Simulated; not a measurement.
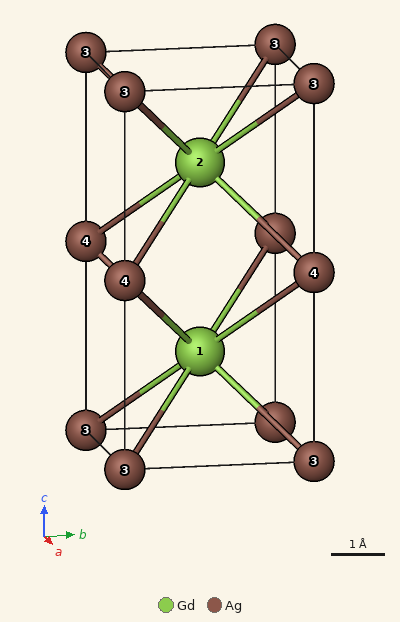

The structure (ball-and-stick view of the cell of the calculation, seen slightly off an axis; atoms are numbered from 1 in the order of the input).

# Single-point calculation, with input and output: GdAg (part 1 of 2)

- system: GdAg (Pm-3m, 4 atoms in the cell)
- method: DFT, PBE, PAW with the program's default frozen-core files, scalar-relativistic, spin-polarised

The structure derives from an entry of the Crystallography Open Database. It belongs to a series of runs on one base structure; here: moments start +-, PAW files. Figures and captions count atoms from 1; the log counts them from 0 in places.

**Input**
```yaml
crystal:
  lattice:
    - [3.653, 0.0, 0.0]
    - [0.0, 3.653, 0.0]
    - [0.0, 0.0, 7.306]
  atoms:
    - { symbol: Gd, position: [0.5, 0.5, 0.25], spin: 7.0 }
    - { symbol: Gd, position: [0.5, 0.5, 0.75], spin: -7.0 }
    - { symbol: Ag, position: [0.0, 0.0, 0.0] }
    - { symbol: Ag, position: [0.0, 0.0, 0.5] }
magnetization:
  spin_polarized: true
kpoints:
  mp_grid: { grid: [8, 8, 4] }
scf:
  occupations: { method: fermi_dirac, width: 0.1 }
hamiltonian:
  xc: pbe
  pseudopotentials: { kind: paw }
output:
  forces: true
  stress: true
  eigenvalues: true
  populations: true
  write_density: true
  write_potential: true
  elf: true
  volumetric_format: npy
```

Machine: 2 threads of Arm Neoverse V1, 24 GiB of memory available, shared host.

Command:
```bash
dft run input.yaml --threads 2 --pin off --max-ram 6144MiB --backend cpu --events-out ev --progress --plain --runs-dir out
```

**Output**
```
Gd: projections on atomic orbitals take those of the free atom [Kr 4d10] 4f7 5s2 5p6 5d1 6s2, of charge +0.00 (hamiltonian.pseudopotentials.projection_atoms); the dataset's partial waves leave at most 2.5e-4 of an orbital's norm unspanned inside its sphere
Engine: dft, aarch64-unknown-linux-gnu
Pseudopotentials: kind: paw
Pseudopotential: Gd, paw, valence charge 18, recommended cutoff 420 eV (normal), Gd.paw
Pseudopotential: Ag, paw, valence charge 19, recommended cutoff 420 eV (normal), Ag.paw
Functional definition: PBE
  parameter kappa = 0.804
  parameter beta = 0.06672455060314922
  exchange = pbe_x(kappa = kappa, mu = beta*pi^2/3)
  correlation = pbe_c(beta = beta)
Crystal: 4 atoms, lattice volume = 97.494 Å³
Basis set: ecut = 420 eV, 1921 PW (Γ), exchange–correlation on 50×50×100 points (8 copies of the dense FFT grid, shifted against one another)
Bands: 53, of which v1, the nominal top of the filled ones, is band 37 counted from 1 (36 counted from 0)
Symmetry: 16 space group operations
Space group: P4/mmm (ITA 123), of the structure as read, at distance tolerance 4.6e-5 Å
Magnetic group: BNS 123.348 (UNI 1008), of the structure as read, at distance tolerance 4.6e-5 Å
k-points: 45 of 256
Non-local potential: Gd, projectors of the file, l = 0: 3, l = 1: 2, l = 2: 2, l = 3: 3
Non-local potential: Ag, projectors of the file, l = 0: 3, l = 1: 2, l = 2: 2, l = 3: 1
PAW form: soft (Blöchl's): semilocal exchange-correlation on the pseudo side does not see the compensation charge
PAW one-centre angular grid: Gd, 590 points (default); XC on 64 Gauss nodes
PAW one-centre angular grid: Ag, 590 points (default); XC on 64 Gauss nodes
Initial density: superposition of atomic densities (chi_scale 0.1, normalization cell)
Starting moments: Σ|m| = 14 μB on 2 of 4 sites
Starting magnetic order: antiferromagnet; a translation exchanges its spin sublattices: spin-degenerate at every k-point
Initial wavefunctions: pseudopotential atomic-orbital guess
Functional: x = pbe(κ = 0.804, μ = 0.2195149727645171), c = pbe(β = 0.06672455060314922)
SCF iter   1: F=—  HF=-33847.993587 eV  |F-HF|=—  |Δ(HF+E_count)|=         —  Δρ=4.02e-2 (↑4.02e-2 ↓4.02e-2)  dr2=6.70e0  dr2_m=1.55e-1  M=0.000 μB ∫|m|=13.969 μB  β_m=0.30  ethr=3.10e-3  ⟨swp⟩=5.5  Hψ=7495  notcnv=0  defer=5
Mixer restart at iter 1: flushing history
preconditioner: auto → Kerker (q_TF=auto, 2.606 Å⁻¹)  [metal: Δε(μ)=0.032 eV  Ē_g=9.400 eV  σ=0.100 eV  W_gap=0.08  n_scr=38 (ndim 8)  ℏωp=27.6 eV  f_vac=0.000  D(μ)=5.34/eV (n_scr^D=54)]
spin=Collinear: Kerker preconditioning applied to the charge; magnetization (m = ρ↑ − ρ↓) channel mixes plain (no charge-response kernel on spin).
SCF iter   2: F=—  HF=-33846.948436 eV  |F-HF|=—  |Δ(HF+E_count)|=    1.05e0  Δρ=2.04e-2 (↑2.04e-2 ↓2.04e-2)  dr2=1.37e0  dr2_m=1.08e-1  M=0.000 μB ∫|m|=13.984 μB  β_m=0.43  ethr=3.10e-3  ⟨swp⟩=2.2  Hψ=4357  notcnv=0  defer=23
SCF iter   3: F=—  HF=-33846.797325 eV  |F-HF|=—  |Δ(HF+E_count)|=   1.51e-1  Δρ=1.04e-2 (↑1.04e-2 ↓1.04e-2)  dr2=2.09e-1  dr2_m=4.86e-2  M=0.000 μB ∫|m|=14.044 μB  β_m=0.71  ethr=1.85e-3  ⟨swp⟩=2.0  Hψ=4012  notcnv=0  defer=24
SCF iter   4: F=—  HF=-33846.887000 eV  |F-HF|=—  |Δ(HF+E_count)|=   8.97e-2  Δρ=4.09e-3 (↑4.09e-3 ↓4.09e-3)  dr2=9.97e-2  dr2_m=6.82e-4  M=0.000 μB ∫|m|=14.226 μB  β_m=0.63  ethr=2.83e-4  ⟨swp⟩=2.5  Hψ=4785  notcnv=0  defer=25
SCF iter   5: F=—  HF=-33846.873041 eV  |F-HF|=—  |Δ(HF+E_count)|=   1.40e-2  Δρ=1.90e-3 (↑1.90e-3 ↓1.90e-3)  dr2=2.18e-2  dr2_m=4.70e-4  M=0.000 μB ∫|m|=14.238 μB  β_m=0.79  ethr=1.35e-4  ⟨swp⟩=2.2  Hψ=3737  notcnv=0  defer=25
SCF iter   6: F=—  HF=-33846.869068 eV  |F-HF|=—  |Δ(HF+E_count)|=   3.97e-3  Δρ=7.71e-4 (↑7.71e-4 ↓7.71e-4)  dr2=1.96e-3  dr2_m=3.12e-5  M=0.000 μB ∫|m|=14.287 μB  β_m=0.89  ethr=2.95e-5  ⟨swp⟩=2.1  Hψ=4178  notcnv=0  defer=20
SCF iter   7: F=—  HF=-33846.869067 eV  |F-HF|=—  |Δ(HF+E_count)|=   6.67e-7  Δρ=2.90e-4 (↑2.90e-4 ↓2.90e-4)  dr2=2.46e-4  dr2_m=1.75e-5  M=0.000 μB ∫|m|=14.289 μB  β_m=0.95  ethr=2.65e-6  ⟨swp⟩=2.4  Hψ=3374  notcnv=0  defer=20
SCF iter   8: F=—  HF=-33846.869140 eV  |F-HF|=—  |Δ(HF+E_count)|=   7.20e-5  Δρ=5.24e-5 (↑5.24e-5 ↓5.24e-5)  dr2=1.06e-5  dr2_m=2.11e-7  M=0.000 μB ∫|m|=14.286 μB  β_m=0.97  ethr=3.33e-7  ⟨swp⟩=2.0  Hψ=3814  notcnv=0  defer=20
SCF iter   9: F=—  HF=-33846.869140 eV  |F-HF|=—  |Δ(HF+E_count)|=   2.90e-7  Δρ=8.97e-6 (↑8.97e-6 ↓8.97e-6)  dr2=3.83e-7  dr2_m=5.71e-9  M=0.000 μB ∫|m|=14.287 μB  β_m=0.99  ethr=1.43e-8  ⟨swp⟩=2.0  Hψ=3695  notcnv=0  defer=20
SCF iter  10: F=—  HF=-33846.869140 eV  |F-HF|=—  |Δ(HF+E_count)|=   4.75e-8  Δρ=2.42e-6 (↑2.42e-6 ↓2.42e-6)  dr2=2.62e-8  dr2_m=3.78e-10  M=0.000 μB ∫|m|=14.288 μB  β_m=0.99  ethr=5.18e-10  ⟨swp⟩=2.1  Hψ=3964  notcnv=0  defer=20
SCF iter  11: F=-33846.869140 eV  HF=-33846.869140 eV  |F-HF|=6.55e-9  |Δ(HF+E_count)|=  6.26e-10  Δρ=2.13e-6 (↑2.13e-6 ↓2.13e-6)  dr2=9.76e-9  dr2_m=1.74e-9  M=0.000 μB ∫|m|=14.288 μB  ethr=3.55e-11  ⟨swp⟩=8.9  Hψ=15366  notcnv=0
SCF 1 converged in 11 iterations: F = -33846.869140 eV  dr2 = 9.76e-9
  greatest PAW one-centre occupation: 1.001 electrons in one spin orbital (limit 2), on the Ag atom at site 3 (counted from 0), in its partial waves of l = 0
```

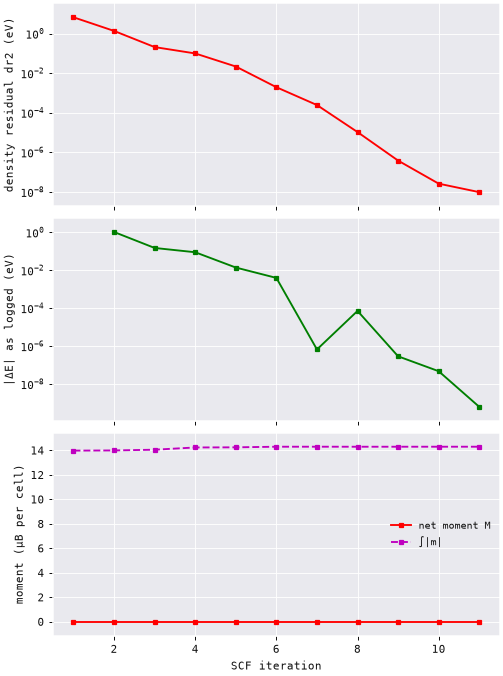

Convergence of the self-consistent field: density residual dr2, size of the energy change and magnetic moment against the SCF iteration. The residual falls at every step. The net moment stays at 0.0 μB per cell.

```
WARN: an SCF from ferromagnetic starting moments (-7.00, -7.00, 0.00, 0.00 Bohr magnetons, atom by atom) was not made, by what the run has read of turns of its moments that order reads lower: the deck asks for what bars it, or types moments that do (magnetization.spin_polarized, in the input reference, names some of the keys), or the run goes by scf.lower_state_search: light, the default, which as a rule tries one only behind a close that has lost an order of both signs, or on which an open d or half-filled 4f shell of a PAW file has lost a moment that was set nearer to Hund's than to what is left; or, under a Hubbard U, one that names an f shell that the input leaves bare beside given moments, or a larger moment for a shell of low spin that is given one. standard, with a start from the atoms, tries one behind each close (in a relaxation, ahead of its steps or at their end). To set out from that order, type those moments (crystal.atoms[].spin; where shells were raised to Hund's moment, beside crystal.symmetry.detect: false) under scf.lower_state_search: light. The bands of the close that named these starting moments, or of the one ahead of a search that led to it (under cold or Methfessel-Paxton smearing those of the Gaussian ahead of it) read a cost of -7.03 meV for the turn to them, carried on from a small turn
SCF converged after 11 iterations
Magnetization: 0.0000 μB (37.0000 up, 37.0000 down)
Absolute magnetization: 14.2918 μB (∫|ρ↑−ρ↓|, with the PAW one-centre terms)
Spin contamination: 6.9253 ħ² per cell (⟨S²⟩ above its minimum at these occupations)
Per-site moments (μB) at R_I (Å): [(6.976617958574028, 1.3049812050101288), (-6.976617958574026, 1.3049812050101286), (9.191833719315076e-16, 1.3049812050101288), (-9.140592021077743e-16, 1.3049812050101286)]
Free energy (F): -33846.869140 eV
Harris-Foulkes:  -33846.869140 eV  (|F-HF|=6.55e-9)
Internal energy: -33846.712306 eV  (E = F + TS)
E sigma→0 (E₀):  -33846.790723 eV
Entropy (-TS):   -0.156834 eV (-39.208 meV/atom)
Fermi energy:    14.683576 eV
--- Per-component energies (eV) ---
  E_band       = -568.177782
  E_kinetic    = 1855.791879
  E_local      = -9004.106283  (includes V_loc(G=0)·N_el)
  E_nonlocal   = 742.138437
  E_hartree    = 3922.530256
  E_xc         = -835.777626
  E_vxc        = -975.037611  (∫ρ·V_xc dr)
  E_paw        = -20703.865713  (= ΣΔE_a)
  E_vpaw       = -1032.019208  (= ΣTr[D̂ρ^β])
  E_aug_tail   = 0.000607  (compensation charges beyond the density's cutoff)
  E_ewald      = -9823.423864
  E_smearing   = -0.156834  (= −TS)
  E_closure    = -0.000000  (closes the sum)
  Σ components = -33846.869140   (vs F -33846.869140, Δ=0.00e0)
--- Forces (eV/Å), atoms counted from 1 ---
  atom   1  Gd     0.00000000    -0.00000000     0.00000000
  atom   2  Gd     0.00000000     0.00000000     0.00000000
  atom   3  Ag    -0.00000000     0.00000000    -0.00000000
  atom   4  Ag    -0.00000000     0.00000000     0.00000000
  max |Σ_I F_I| component: 1.01e-28 eV/Å
--- Stress (GPa, compression-positive) ---
        1.776454       0.000000       0.000000
        0.000000       1.776454       0.000000
        0.000000       0.000000       2.070935
  P = ⅓ Tr σ = 1.8746 GPa (18.746 kbar)
--- Band table (eV; the first three rows and the last of 90) ---
  k-point 0 ↑: bands = ["-77.8146", "-77.8145", "-41.2706", "-41.2665", "-41.2638", "-41.2638", "-41.2635", "-41.2635", "-30.6167", "-27.5462", "-8.1253", "-7.9106", "-7.9106", "-5.8653", "-5.6224", "-5.6224", "8.4923", "9.2320", "9.2347", "9.4079", "9.7588", "9.7588", "9.7872", "9.8245", "9.9775", "9.9775", "9.9779", "10.0124", "10.0797", "10.0797", "10.1570", "10.2111", "10.2111", "10.3262", "11.7315", "12.4921", "14.6531", "15.1490", "15.1575", "15.1847", "15.1847", "15.2404", "15.2404", "15.2751", "15.2995", "15.6200", "16.3220", "16.3220", "18.7710", "19.5074", "19.5074", "19.9023", "20.7023"]
  k-point 1 ↑: bands = ["-77.8146", "-77.8145", "-41.2700", "-41.2671", "-41.2637", "-41.2637", "-41.2635", "-41.2635", "-30.6167", "-27.5462", "-8.1184", "-7.9105", "-7.9105", "-5.8770", "-5.6224", "-5.6224", "8.7419", "9.2599", "9.3254", "9.3866", "9.6965", "9.7713", "9.7713", "9.8160", "9.9552", "9.9552", "9.9933", "10.0074", "10.0797", "10.0797", "10.1479", "10.2182", "10.2182", "10.3189", "10.6661", "13.6823", "14.6723", "15.1207", "15.1589", "15.1844", "15.1844", "15.2209", "15.2209", "15.2990", "15.3109", "15.6078", "16.5851", "16.5851", "18.5802", "18.5802", "18.7790", "19.8948", "19.9745"]
```

Timing: the run behind this (4 atoms in its input) needed 17 s on 2 threads of Arm Neoverse V1. The machine was shared with other jobs. The program was a development build.
